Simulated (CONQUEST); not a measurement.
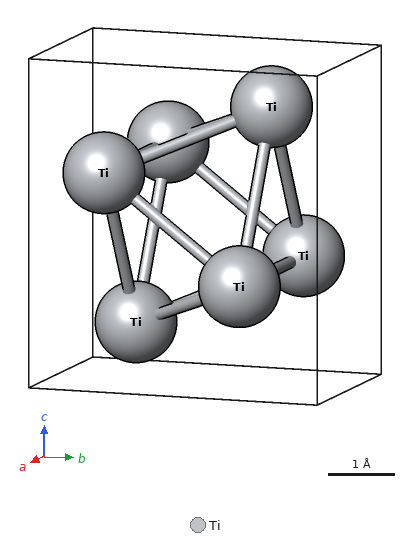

*The structure as given in the input (ball-and-stick view of the cell of the calculation, seen slightly off an axis).*

Near neighbours in the crystal (not all of them lie inside the picture): Ti has 12 Ti at 2.73 to 3.07 Å.

Run report: Ti, converge calculation

The run: converge calculation of Ti (P-1, 4 atoms in the cell). Method and program: Kohn-Sham DFT of a periodic cell, PBE, PseudoDojo NC PBE, no spin polarisation (CONQUEST 1.3).

The structure derives from an entry of the Crystallography Open Database. It belongs to a series of runs on one base structure; here: basis = SZ.

The input
```
IO.Title Ti
IO.Coordinates coords.dat
IO.FractionalAtomicCoords T
IO.Iprint 2
IO.Iprint_init 1
General.NumberOfSpecies 1
General.PseudopotentialType hamann
AtomMove.TypeOfRun static
AtomMove.FullStress T
Grid.GridCutoff 150
DM.SolutionMethod diagon
Diag.MPMesh T
Diag.GammaCentred T
Diag.MPMeshX 4
Diag.MPMeshY 3
Diag.MPMeshZ 3
Diag.kT 0.00183747
minE.SCTolerance 1e-6
SC.MaxIters 100
IO.AtomChargeOutput T
%block ChemicalSpeciesLabel
1 47.880 Ti
%endblock
```

Hardware: 1 thread of AMD EPYC (Zen 5), 16 GiB of memory available, shared host.

Launch command:
```bash
OMP_NUM_THREADS=1 Conquest
```

Output
```
Simulation cell dimensions:     5.5747 a0 x     8.8439 a0 x     9.6556 a0

      Atomic coordinates (a0)
         Atom         X         Y         Z  Species
            1    2.6704    6.4210    8.1470        1
            2    5.4578    6.4210    3.3191        1
            3    2.7852    2.3061    1.6158        1
            4    5.5726    2.3061    6.4436        1

         Monkhorst-Pack mesh:   4 x   3 x   3 gamma-centred
        This calculation includes non-local pseudopotentials,
         with a maximum core radius of      8.22691935

    Job title: Ti
    Job to be run: static calculation

    Ground state search:
      Support functions represented with PAO basis
      1:1 PAO to SF mapping
      Non-spin-polarised electrons
      Solving for the K matrix using diagonalisation
      Using Fermi-Dirac smearing

    Integration grid size:     32 x   60 x   60

    Integration grid spacing:  0.174 a0 x 0.147 a0 x 0.161 a0

    Number of species:  1
    --------------------------------------------------------
    |   #  mass (au)  Charge (e)  SF Rad (a0)  NSF  Label  |
    --------------------------------------------------------
    |   1     47.880      12.000        8.536   10  Ti     |
    --------------------------------------------------------
          SCF tolerance:                 0.00000100
          SCF iterations:               100

    The functional used will be GGA PBE96

           radial cut-off to be used is taken to be max PAO cut-off radius for this species:    8.226919

           greatest ang. mom. for making density from PAOs:  2
    Minimum blocs/proc is     1800. Maximum blocs/proc is     1800
    set_atom_dens: In set_atomic_density, electrons :      48.000000000000
 matrix_size & matrix_size_padH =           40          40

    Screened ion int: energy:    -183.004851124575 Ha

    new_SC_potl: Starting.  Tolerance:  0.10000E-05

    PulayMixSC: Starting Pulay mixing, A_up =  0.500 A_dn =  0.500
    PulayMixSC: Spin non-polarised calculation.
          Harris-Foulkes Energy            :      -237.188824227428086 Ha
          GroundState Energy (E-(1/2)TS)   :      -237.189789572502548 Ha
          Free Energy (E-TS)               :      -237.190754917577010 Ha
          DFT Total Energy                 :      -237.162913892208508 Ha
          Total number of electrons        :        47.999999999999730
    PulayMixSC: Pulay iteration     1 residual:              0.18623E-02
          Harris-Foulkes Energy            :      -237.171933057719059 Ha
          GroundState Energy (E-(1/2)TS)   :      -237.172820969552419 Ha
          Free Energy (E-TS)               :      -237.173708881385778 Ha
          DFT Total Energy                 :      -237.169052469457966 Ha
          Total number of electrons        :        48.000016375697271
    PulayMixSC: Pulay iteration     2 residual:              0.74954E-03
          Harris-Foulkes Energy            :      -237.169661749554223 Ha
          GroundState Energy (E-(1/2)TS)   :      -237.170538903045980 Ha
          Free Energy (E-TS)               :      -237.171416056537737 Ha
          DFT Total Energy                 :      -237.169657717192649 Ha
          Total number of electrons        :        48.000026825149597
    PulayMixSC: Pulay iteration     3 residual:              0.11190E-03
          Harris-Foulkes Energy            :      -237.169661807677755 Ha
          GroundState Energy (E-(1/2)TS)   :      -237.170537895538104 Ha
          Free Energy (E-TS)               :      -237.171413983398423 Ha
          DFT Total Energy                 :      -237.169656090843745 Ha
          Total number of electrons        :        48.000027975829752
    PulayMixSC: Pulay iteration     4 residual:              0.38091E-04
          Harris-Foulkes Energy            :      -237.169693203536440 Ha
          GroundState Energy (E-(1/2)TS)   :      -237.170568943390208 Ha
          Free Energy (E-TS)               :      -237.171444683244005 Ha
          DFT Total Energy                 :      -237.169136377761475 Ha
          Total number of electrons        :        48.000027810908719
    PulayMixSC: Pulay iteration     5 residual:              0.14663E-03
          Harris-Foulkes Energy            :      -237.169660968781898 Ha
          GroundState Energy (E-(1/2)TS)   :      -237.170536861392321 Ha
          Free Energy (E-TS)               :      -237.171412754002745 Ha
          DFT Total Energy                 :      -237.169660935244593 Ha
          Total number of electrons        :        48.000027770382154
    PulayMixSC: Pulay iteration     6 residual:              0.24059E-05
          Harris-Foulkes Energy            :      -237.169660515974215 Ha
          GroundState Energy (E-(1/2)TS)   :      -237.170536497227204 Ha
          Free Energy (E-TS)               :      -237.171412478480192 Ha
          DFT Total Energy                 :      -237.169660515856776 Ha
          Total number of electrons        :        48.000028472248196
    PulayMixSC: Pulay iteration     7 residual:              0.25450E-06
    PulayMixSC: Reached SCF tolerance of  0.25450E-06 after      7 iterations
      | Number of electrons      =        48.000028
      |* band energy as 2Tr[K.H] =       -56.498816302914840 Ha
      |  screened ion-ion energy =      -183.004851124575140 Ha
      |  Ha correction           =        -1.907986334211574 Ha
      |  XC correction           =         4.241992914073704 Ha
      | GS Energy as E-(1/2)TS   =      -237.170536497227204 Ha
      | Free Energy as E-TS      =      -237.171412478480192 Ha
      |* Harris-Foulkes energy   =      -237.169660515974215 Ha
      |* DFT total energy        =      -237.169660515856776 Ha
      |  estimated accuracy      =        -0.000000000117439 Ha

    force: Forces on atoms (Ha/a0)
    force:  Atom   X              Y              Z
    force:     1   0.0011920366   0.0068076357   0.0014521789
    force:     2   0.0011920366   0.0068076357   0.0014521789
    force:     3  -0.0011716915  -0.0068705316  -0.0014365431
    force:     4  -0.0011716915  -0.0068705316  -0.0014365431

    force: Maximum force :        0.00687053(Ha/a0) on atom         4 in y direction
    force: Force Residual:        0.00708923 Ha/a0
    force: Total stress:         -0.41167680    -0.03639855    -0.72453389 GPa
                            -0.03639855     3.33977939    -0.13159765
                            -0.72453389    -0.13159765    -2.10068147
    force: Average pressure:     -0.27580704 GPa

    force: Finished force
    get_E_and_F: Change in energy during last step of electronic optimisation:  0.45281E-06

    BIBLIOGRAPHY: Please consider citing the following references in the conquest.bib file

    CONQUEST:         Bowler2002pt, Miyazaki2004, Nakata2020
    Basis:            Bowler2019
    DM:               Bowler:2006xr
    Pseudopotentials: Hamann2013, Bowler2019
    XC functional:    Perdew1996
```

File coords.dat
```
    5.5746920676     0.0000000000     0.0000000000
    0.0000000000     8.8439182632     0.0000000000
    0.0000000000     0.0000000000     9.6556498971
4
  0.4790240000   0.7260360000   0.8437520000 1 T T T
  0.9790240000   0.7260360000   0.3437520000 1 T T T
  0.4996195000   0.2607540000   0.1673415000 1 T T T
  0.9996195000   0.2607540000   0.6673415000 1 T T T
```

Summary

- outcome: converged
- space group (tolerance 0.01 Å): P-1 (2)
- electrons treated: 48
- free energy: −6453.7629 eV
- Fermi energy of the self-consistent step: −5.752 eV
- gap on the k-point mesh: none (metallic)
- pressure: −0.28 GPa
- largest force (length of the vector): 0.366 eV/Å
- wall time: 23 s
- peak memory: 0.92 GiB

Settings chosen away from the usual ones: basis = SZ. The settings depart from the standard set-up of this series, which can bear on the numbers. Points of doubt noted for this run: small atomic basis.
